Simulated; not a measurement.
# Preparing BiBrO (P4/nmm) as a host crystal

Aim: the runs on the perfect crystal BiBrO (P4/nmm) that a defect calculation needs first.

Method: plane-wave PAW DFT, PBEsol; single point of the host's primitive cell on a dense mesh, in the first sound run; inputs show where later runs differ.

## 1. The starting structure

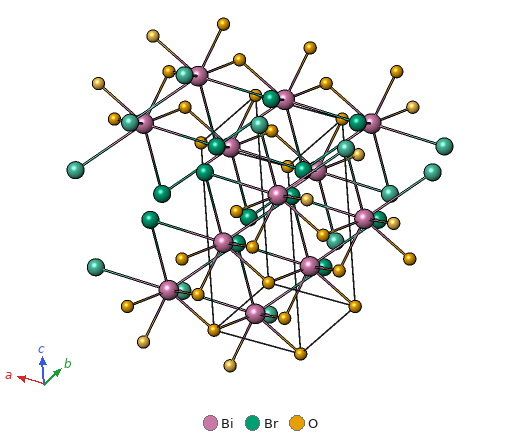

The starting structure, seen from a free direction (bismuth pink, bromine teal, oxygen orange). 2×2×1 cells are drawn. Some periodic images of atoms are drawn too.

## 2. Primitive cell on a dense mesh

A dense mesh gives the host's converged energy, against which the supercell's sampling is tested.

The input, dense/input.yaml:

```yaml
crystal:
  lattice:
    - [3.9050752115, 0.0, 0.0]
    - [0.0, 3.9050752115, 0.0]
    - [0.0, 0.0, 8.3389977327]
  atoms:
    - { symbol: Bi, position: [0.0, 0.5, 0.849602579] }
    - { symbol: Bi, position: [0.5, 0.0, 0.150397421] }
    - { symbol: Br, position: [0.5, 0.0, 0.6641212579] }
    - { symbol: Br, position: [0.0, 0.5, 0.3358787421] }
    - { symbol: O, position: [0.0, 0.0, 0.0] }
    - { symbol: O, position: [0.5, 0.5, 0.0] }
basis:
  ecutwfc: 420
  xc_grid: 2
hamiltonian:
  xc: pbesol
kpoints:
  mp_grid: { grid: [7, 7, 4] }
scf:
  occupations: { method: fermi_dirac, width: 0.01 }
  max_iter: 80
```

Command:

```
dft run input.yaml --threads 4 --pin off --max-ram 7536MiB --backend cpu --events-out ev --progress --plain --runs-dir out
```

Numbers of over 12 decimals in the logs are rounded to 6 here.

Log:

```text
Engine: dft, x86_64-unknown-linux-gnu
Pseudopotentials: kind: paw
Pseudopotential: Bi, paw, valence charge 15, recommended cutoff 420 eV (normal), Bi.paw
Pseudopotential: Br, paw, valence charge 7, recommended cutoff 420 eV (normal), Br.paw
Pseudopotential: O, paw, valence charge 6, recommended cutoff 420 eV (normal), O.paw
Functional definition: PBEsol
  exchange = pbesol_x
  correlation = pbesol_c
Crystal: 6 atoms, lattice volume = 127.166 Å³
Basis set: ecut = 420 eV, 2507 PW (Γ), exchange–correlation on 54×54×120 points (8 copies of the dense FFT grid, shifted against one another)
Bands: 34, of which v1, the nominal top of the filled ones, is band 28 counted from 1 (27 counted from 0)
Symmetry: 16 space group operations
Space group: P4/nmm (ITA 129), of the structure as read, at distance tolerance 5.0e-5 Å
k-points: 30 of 196
Non-local potential: Bi, projectors of the file, l = 0: 2, l = 1: 2, l = 2: 2, l = 3: 2
Non-local potential: Br, projectors of the file, l = 0: 2, l = 1: 2, l = 2: 2
Non-local potential: O, projectors of the file, l = 0: 2, l = 1: 2, l = 2: 1
PAW form: soft (Blöchl's): semilocal exchange-correlation on the pseudo side does not see the compensation charge
PAW frozen core: Bi, regenerated for the run's functional, and the local potential with it (the file was generated under x = pbe(κ = 0.804, μ = 0.219515), c = pbe(β = 0.066725))
PAW frozen core: Br, regenerated for the run's functional, and the local potential with it (the file was generated under x = pbe(κ = 0.804, μ = 0.219515), c = pbe(β = 0.066725))
PAW frozen core: O, regenerated for the run's functional, and the local potential with it (the file was generated under x = pbe(κ = 0.804, μ = 0.219515), c = pbe(β = 0.066725))
PAW one-centre angular grid: Bi, 590 points (default); XC on 64 Gauss nodes
PAW one-centre angular grid: Br, 110 points (default); XC on 64 Gauss nodes
PAW one-centre angular grid: O, 110 points (default); XC on 64 Gauss nodes
Initial density: superposition of atomic densities (neutral atoms: chi_scale 0, normalization atom), corrected by the library's trained network
Initial wavefunctions: pseudopotential atomic-orbital guess
Functional: x = pbesol(κ = 0.804, μ = 0.123457), c = pbesol(β = 0.046)
SCF iter   1: F=—  HF=-31080.616685 eV  |F-HF|=—  |Δ(HF+E_count)|=         —  Δρ=1.02e-2  dr2=1.19e-1  ethr=1.77e-3  ⟨swp⟩=7.1  Hψ=4827  notcnv=0
preconditioner: auto → Resta (q_TF=auto, 2.380 Å⁻¹)  ε∞=3.3  [insulator: Δε(μ)=2.052 eV  Ē_g=16.374 eV  σ=0.010 eV  W_gap=1.00  n_scr=30 (ndim 8)  ℏωp=24.6 eV  f_vac=0.023  D(μ)=0.00/eV (n_scr^D=0)  ε∞_Penn≈3.3]
SCF iter   2: F=—  HF=-31080.595330 eV  |F-HF|=—  |Δ(HF+E_count)|=   2.14e-2  Δρ=4.95e-3  dr2=4.25e-2  ethr=2.13e-4  ⟨swp⟩=2.0  Hψ=1929  notcnv=0  defer=51
SCF iter   3: F=—  HF=-31080.588736 eV  |F-HF|=—  |Δ(HF+E_count)|=   6.59e-3  Δρ=1.31e-3  dr2=2.18e-3  ethr=7.58e-5  ⟨swp⟩=2.3  Hψ=1469  notcnv=0  defer=21
automatic band count: iteration 3 solves 33 bands in place of 34: the levels show a gap, and the empty bands left out lie too high to hold charge; the band table lists the bands solved (type scf.n_extra_bands for more)
SCF iter   4: F=—  HF=-31080.588535 eV  |F-HF|=—  |Δ(HF+E_count)|=   2.01e-4  Δρ=4.31e-4  dr2=1.63e-4  ethr=3.90e-6  ⟨swp⟩=2.9  Hψ=1528  notcnv=0  defer=21
SCF iter   5: F=—  HF=-31080.588615 eV  |F-HF|=—  |Δ(HF+E_count)|=   8.05e-5  Δρ=1.05e-4  dr2=1.31e-5  ethr=2.91e-7  ⟨swp⟩=2.5  Hψ=1705  notcnv=0  defer=21
SCF iter   6: F=—  HF=-31080.588572 eV  |F-HF|=—  |Δ(HF+E_count)|=   4.33e-5  Δρ=1.72e-5  dr2=4.16e-7  ethr=2.34e-8  ⟨swp⟩=2.0  Hψ=1495  notcnv=0  defer=21
SCF iter   7: F=-31080.588572 eV  HF=-31080.588572 eV  |F-HF|=1.38e-8  |Δ(HF+E_count)|=   4.00e-7  Δρ=4.08e-6  dr2=1.85e-8  ethr=2.27e-10  ⟨swp⟩=3.4  Hψ=2453  notcnv=0
SCF 1 converged in 7 iterations: F = -31080.588572 eV  dr2 = 1.85e-8
  greatest PAW one-centre occupation: 0.991 electrons in one spin orbital (limit 2), on the Bi atom at site 1 (counted from 0), in its partial waves of l = 2
SCF converged after 7 iterations
Free energy (F): -31080.588572 eV
Harris-Foulkes:  -31080.588572 eV  (|F-HF|=1.38e-8)
Internal energy: -31080.588572 eV  (E = F + TS)
E sigma→0 (E₀):  -31080.588572 eV
Fermi energy:    8.153396 eV
--- Per-component energies (eV) ---
  E_band       = -249.778055
  E_kinetic    = 1218.275243
  E_local      = -5799.821169  (includes V_loc(G=0)·N_el)
  E_nonlocal   = 1370.479652
  E_hartree    = 2158.373365
  E_xc         = -971.449672
  E_vxc        = -685.380294  (∫ρ·V_xc dr)
  E_paw        = -25729.149965  (= ΣΔE_a)
  E_vpaw       = -670.085162  (= ΣTr[D̂ρ^β])
  E_aug_tail   = 0.003960  (compensation charges beyond the density's cutoff)
  E_ewald      = -3327.734608
  E_core_change = 0.434621  (= ΣΔE_core)
  E_smearing   = -0.000000  (= −TS)
  E_closure    = -0.000000  (closes the sum)
  Σ components = -31080.588572   (vs F -31080.588572, Δ=0.00e0)
```

The job ended after 1.6 s (4 threads of Intel Xeon Platinum 8488C (Sapphire Rapids), shared host; peak memory 0.54 GiB; 5.6 s of CPU time).

## 3. Self-consistent run

This step: plane-wave PAW DFT, PBEsol; single point of the defect-free supercell, a test of its k-points.

System of this step: BiBrO (P4/nmm). It takes space group P4/nmm (No. 129, tetragonal). Conventional cell: a = 3.905 Å, b = 3.905 Å, c = 8.339 Å, α = 90.00°, β = 90.00°, γ = 90.00°. Nearest to Bi lie 4 O at 2.32 Å and 4 Br at 3.16 Å. Br has 4 Bi at 3.16 Å nearest. Nearest to O lie 4 Bi at 2.32 Å. Farther neighbours and most contacts between anions are not listed.

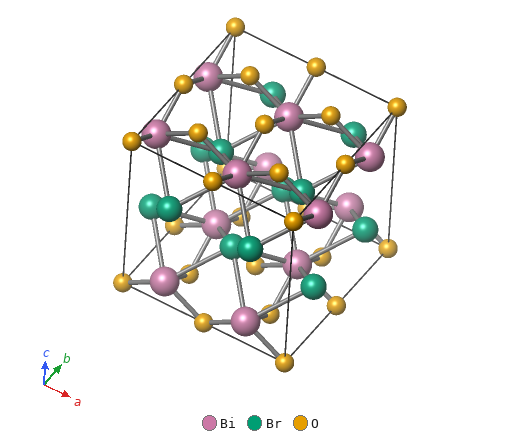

The cell of this step (bismuth pink, bromine teal, oxygen orange). Some periodic images of atoms are drawn too.

The input, pristine.sampling/input.yaml:

```yaml
crystal:
  lattice:
    - [7.8101504229, 0.0, 0.0]
    - [0.0, 7.8101504229, 0.0]
    - [0.0, 0.0, 8.3389977327]
  atoms:
    - { symbol: Bi, position: [0.0, 0.25, 0.849602579] }
    - { symbol: Bi, position: [0.25, 0.0, 0.150397421] }
    - { symbol: Br, position: [0.25, 0.0, 0.6641212579] }
    - { symbol: Br, position: [0.0, 0.25, 0.3358787421] }
    - { symbol: O, position: [0.0, 0.0, 0.0] }
    - { symbol: O, position: [0.25, 0.25, 0.0] }
    - { symbol: Bi, position: [0.0, 0.75, 0.849602579] }
    - { symbol: Bi, position: [0.25, 0.5, 0.150397421] }
    - { symbol: Br, position: [0.25, 0.5, 0.6641212579] }
    - { symbol: Br, position: [0.0, 0.75, 0.3358787421] }
    - { symbol: O, position: [0.0, 0.5, 0.0] }
    - { symbol: O, position: [0.25, 0.75, 0.0] }
    - { symbol: Bi, position: [0.5, 0.25, 0.849602579] }
    - { symbol: Bi, position: [0.75, 0.0, 0.150397421] }
    - { symbol: Br, position: [0.75, 0.0, 0.6641212579] }
    - { symbol: Br, position: [0.5, 0.25, 0.3358787421] }
    - { symbol: O, position: [0.5, 0.0, 0.0] }
    - { symbol: O, position: [0.75, 0.25, 0.0] }
    - { symbol: Bi, position: [0.5, 0.75, 0.849602579] }
    - { symbol: Bi, position: [0.75, 0.5, 0.150397421] }
    - { symbol: Br, position: [0.75, 0.5, 0.6641212579] }
    - { symbol: Br, position: [0.5, 0.75, 0.3358787421] }
    - { symbol: O, position: [0.5, 0.5, 0.0] }
    - { symbol: O, position: [0.75, 0.75, 0.0] }
basis:
  ecutwfc: 420
  xc_grid: 2
hamiltonian:
  xc: pbesol
kpoints:
  mp_grid: { grid: [1, 1, 1] }
scf:
  occupations: { method: fermi_dirac, width: 0.01 }
  max_iter: 80
```

Log:

```text
[...]
Crystal: 24 atoms, lattice volume = 508.666 Å³
Basis set: ecut = 420 eV, 9907 PW (Γ), exchange–correlation on 108×108×120 points (8 copies of the dense FFT grid, shifted against one another)
Bands: 136, of which v1, the nominal top of the filled ones, is band 112 counted from 1 (111 counted from 0)
Symmetry: 64 space group operations
[...]
k-points: 1
[...]
SCF iter   1: F=—  HF=-124320.707808 eV  |F-HF|=—  |Δ(HF+E_count)|=         —  Δρ=8.77e-3  dr2=3.09e-1  ethr=1.77e-3  ⟨swp⟩=8.0  Hψ=588  notcnv=0
[...]
SCF iter   7: F=-124320.634356 eV  HF=-124320.634356 eV  |F-HF|=7.04e-9  |Δ(HF+E_count)|=   1.19e-6  Δρ=3.01e-6  dr2=5.92e-8  ethr=2.27e-10  ⟨swp⟩=4.0  Hψ=357  notcnv=0
SCF 1 converged in 7 iterations: F = -124320.634356 eV  dr2 = 5.92e-8
[...]
SCF converged after 7 iterations
Free energy (F): -124320.634356 eV
[...]
Internal energy: -124320.634356 eV  (E = F + TS)
E sigma→0 (E₀):  -124320.634356 eV
Fermi energy:    8.192501 eV
[...]
```

It took 1.6 s on 4 threads; peak memory 0.61 GiB.

This step gave:

```yaml
energy_over_dense_mesh: 0.07166 eV/atom
```

## 4. Defect free supercell relaxed from its symmetric sites

This cell, the one that will hold the defects, is built from the relaxed host. Its coarser k-points can move the atoms a little, so it is relaxed from the symmetric sites, as the reference for the test of stability.

This step: plane-wave PAW DFT, PBEsol; relaxation of the defect-free supercell from its symmetric sites.

pristine.symmetric/input.yaml, as its differences from pristine.sampling/input.yaml of step 3:

```diff
@@ -40 +40,12 @@
   max_iter: 80
+output:
+  forces: true
+relax:
+  f_tol: 0.01
+  max_steps: 60
+  escape_saddle: false
+checkpoint:
+  write: "../pristine.symmetric.run"
+  compress: false
+  write_wavefunctions: false
+  write_every: 100000
```

Log:

```text
[... repeated set-up lines and file paths are left out, and long positions are rounded to six places ...]
[...]
Crystal: 24 atoms, lattice volume = 508.666 Å³
Basis set: ecut = 420 eV, 9907 PW (Γ), exchange–correlation on 108×108×120 points (8 copies of the dense FFT grid, shifted against one another)
Bands: 136, of which v1, the nominal top of the filled ones, is band 112 counted from 1 (111 counted from 0)
Symmetry: 64 space group operations
[...]
k-points: 1
[...]
SCF iter   1: F=—  HF=-124320.707808 eV  |F-HF|=—  |Δ(HF+E_count)|=         —  Δρ=8.77e-3  dr2=3.09e-1  ethr=1.77e-3  ⟨swp⟩=8.0  Hψ=588  notcnv=0
[...]
SCF iter   6: F=-124320.634355 eV  HF=-124320.634355 eV  |F-HF|=8.29e-7  |Δ(HF+E_count)|=   1.43e-5  Δρ=1.77e-5  dr2=1.42e-6  ethr=1.12e-9  ⟨swp⟩=5.0  Hψ=575  notcnv=0
SCF 1 converged in 6 iterations: F = -124320.634355 eV  dr2 = 1.42e-6
[...]
relax step   1: F+E_penalty+E_count = -124320.63435537 eV  Δ(F+E_penalty+E_count) = +0.000e0 eV  max|allowed force component| = 3.501e-1 eV/Å  Δτ_max = 0.0000 Å  (6 SCF iters, dr2 threshold 2.50e-6 eV, accepted)
[... the SCF cycles and remarks between the steps are left out from here to the last step ...]
relax step   2: F+E_penalty+E_count = -124320.62817401 eV  Δ(F+E_penalty+E_count) = +6.181e-3 eV  max|allowed force component| = 3.923e-1 eV/Å  Δτ_max = 0.0406 Å  (5 SCF iters, dr2 threshold 7.66e-6 eV, rejected (line search))
SCF iter   1: F=—  HF=-124320.663472 eV  |F-HF|=—  |Δ(HF+E_count)|=         —  Δρ=1.81e-3  dr2=1.00e-2  ethr=4.49e-5  ⟨swp⟩=6.0  Hψ=334  notcnv=0  defer=20
[...]
SCF iter   7: F=-124320.661280 eV  HF=-124320.661280 eV  |F-HF|=4.53e-9  |Δ(HF+E_count)|=   1.12e-7  Δρ=1.36e-6  dr2=8.48e-9  ethr=4.46e-11  ⟨swp⟩=5.0  Hψ=483  notcnv=0
SCF 3 converged in 7 iterations: F = -124320.661280 eV  dr2 = 8.48e-9
relax step   3: F+E_penalty+E_count = -124320.66128043 eV  Δ(F+E_penalty+E_count) = -2.693e-2 eV  max|allowed force component| = 7.166e-3 eV/Å  Δτ_max = 0.0198 Å  (7 SCF iters, accepted)
SCF converged after 7 iterations
Free energy (F): -124320.661280 eV
[...]
Internal energy: -124320.661280 eV  (E = F + TS)
E sigma→0 (E₀):  -124320.661280 eV
Fermi energy:    8.168424 eV
[...]
--- Forces (eV/Å), atoms counted from 1 ---
  atom   1  Bi    -0.00000000     0.00000000    -0.00716613
  atom   2  Bi     0.00000000     0.00000000     0.00716613
  atom   3  Br     0.00000000     0.00000000    -0.00115379
  atom   4  Br    -0.00000000     0.00000000     0.00115379
  atom   5  O     -0.00000000    -0.00000000    -0.00000000
  atom   6  O     -0.00000000    -0.00000000    -0.00000000
  atom   7  Bi     0.00000000     0.00000000    -0.00716613
  atom   8  Bi     0.00000000     0.00000000     0.00716613
  atom   9  Br     0.00000000    -0.00000000    -0.00115379
  atom  10  Br     0.00000000    -0.00000000     0.00115379
  atom  11  O      0.00000000    -0.00000000    -0.00000000
  atom  12  O      0.00000000    -0.00000000    -0.00000000
  atom  13  Bi    -0.00000000     0.00000000    -0.00716613
  atom  14  Bi    -0.00000000     0.00000000     0.00716613
  atom  15  Br     0.00000000     0.00000000    -0.00115379
  atom  16  Br     0.00000000    -0.00000000     0.00115379
  atom  17  O     -0.00000000     0.00000000     0.00000000
  atom  18  O     -0.00000000    -0.00000000    -0.00000000
  atom  19  Bi     0.00000000    -0.00000000    -0.00716613
  atom  20  Bi     0.00000000     0.00000000     0.00716613
  atom  21  Br     0.00000000    -0.00000000    -0.00115379
  atom  22  Br     0.00000000    -0.00000000     0.00115379
  atom  23  O      0.00000000     0.00000000     0.00000000
  atom  24  O     -0.00000000     0.00000000    -0.00000000
  max |Σ_I F_I| component: 2.60e-18 eV/Å
--- Relaxed structure (3 steps of the walk, 2 accepted, 0 SCFs on fresh bases) ---
  F+E_penalty+E_count = -124320.66128043 eV   max|allowed force component| = 7.166e-3 eV/Å
  atoms:
    - { symbol: Bi, position: [0, 0.25, 0.851974] }
    - { symbol: Bi, position: [0.25, 0, 0.148026] }
    - { symbol: Br, position: [0.25, 0, 0.664319] }
    - { symbol: Br, position: [0, 0.25, 0.335681] }
    - { symbol: O, position: [0, 0, 0] }
    - { symbol: O, position: [0.25, 0.25, 0] }
    - { symbol: Bi, position: [0, 0.750000, 0.851974] }
    - { symbol: Bi, position: [0.25, 0.5, 0.148026] }
    - { symbol: Br, position: [0.25, 0.5, 0.664319] }
    - { symbol: Br, position: [0, 0.750000, 0.335681] }
    - { symbol: O, position: [0, 0.5, 0] }
    - { symbol: O, position: [0.25, 0.750000, 0] }
    - { symbol: Bi, position: [0.5, 0.25, 0.851974] }
    - { symbol: Bi, position: [0.750000, 0, 0.148026] }
    - { symbol: Br, position: [0.750000, 0, 0.664319] }
    - { symbol: Br, position: [0.5, 0.25, 0.335681] }
    - { symbol: O, position: [0.5, 0, 0] }
    - { symbol: O, position: [0.750000, 0.25, 0] }
    - { symbol: Bi, position: [0.5, 0.750000, 0.851974] }
    - { symbol: Bi, position: [0.750000, 0.5, 0.148026] }
    - { symbol: Br, position: [0.750000, 0.5, 0.664319] }
    - { symbol: Br, position: [0.5, 0.750000, 0.335681] }
    - { symbol: O, position: [0.5, 0.5, 0] }
    - { symbol: O, position: [0.750000, 0.750000, 0] }
```

The job ended after 4.1 s (4 threads; peak memory 0.66 GiB).

Step by step:

```
step  energy less that of the first step (eV)  largest force component (eV/Å)
   1                                   0.0000                          0.3501
   2                                   0.0062                          0.3923
   3                                  -0.0269                          0.0072
```

Relaxation step 2 was tried and not accepted.

The run keeps the 64 symmetry operations that it works with, so distortions that break them were not tested.

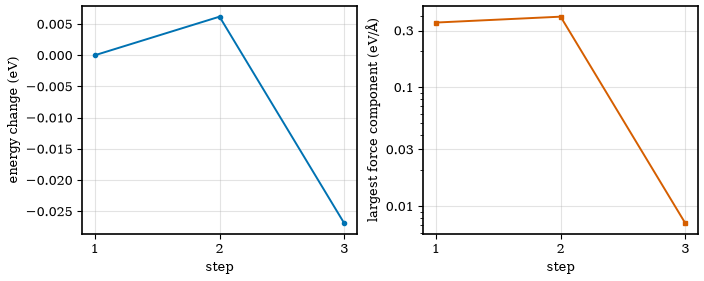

Energy and largest force along the relaxation.

The atoms that moved most (Å):

```
atom     dx     dy      dz  length
 Bi2  0.000  0.000  -0.020   0.020
 Bi8  0.000  0.000  -0.020   0.020
Bi14  0.000  0.000  -0.020   0.020
Bi20  0.000  0.000  -0.020   0.020
Bi13  0.000  0.000   0.020   0.020
 Bi1  0.000  0.000   0.020   0.020
Bi19  0.000  0.000   0.020   0.020
 Bi7  0.000  0.000   0.020   0.020
```

The relaxed structure:

```xyz
24
Lattice="7.8102 0.0000 0.0000 0.0000 7.8102 0.0000 0.0000 0.0000 8.3390" Properties=species:S:1:pos:R:3 pbc="T T T"
Bi    0.0000    1.9525    7.1046
Bi    1.9525    0.0000    1.2344
Br    1.9525    0.0000    5.5398
Br    0.0000    1.9525    2.7992
O     0.0000    0.0000    0.0000
O     1.9525    1.9525    0.0000
Bi    0.0000    5.8576    7.1046
Bi    1.9525    3.9051    1.2344
Br    1.9525    3.9051    5.5398
Br    0.0000    5.8576    2.7992
O     0.0000    3.9051    0.0000
O     1.9525    5.8576    0.0000
Bi    3.9051    1.9525    7.1046
Bi    5.8576    0.0000    1.2344
Br    5.8576    0.0000    5.5398
Br    3.9051    1.9525    2.7992
O     3.9051    0.0000    0.0000
O     5.8576    1.9525    0.0000
Bi    3.9051    5.8576    7.1046
Bi    5.8576    3.9051    1.2344
Br    5.8576    3.9051    5.5398
Br    3.9051    5.8576    2.7992
O     3.9051    3.9051    0.0000
O     5.8576    5.8576    0.0000
```

The relaxation ends 1.1 meV an atom lower, with a largest force component of 0.0072 eV/Å.

(Continued in part 2 of 2.)

[Logs are printed without paths, hosts, clocks, repeated set-up lines and the standing remarks that a program may print on its own settings, such as how far it seeks lower states.]

[Hosts, paths, dates, database ids (printed as entryN), source tags and the programs' standing remarks are cut or masked in the printed files.]

[Runs of the host that timed out are not shown.]

[For some hosts the program warned that the k-mesh of the response run may be too coarse for force constants and the static dielectric constant; such warnings are not always shown.]

[The program warned that the k-mesh of a response run behind this text may be too coarse: force constants, and the static dielectric constant and all else formed from them, are not shown converged.]
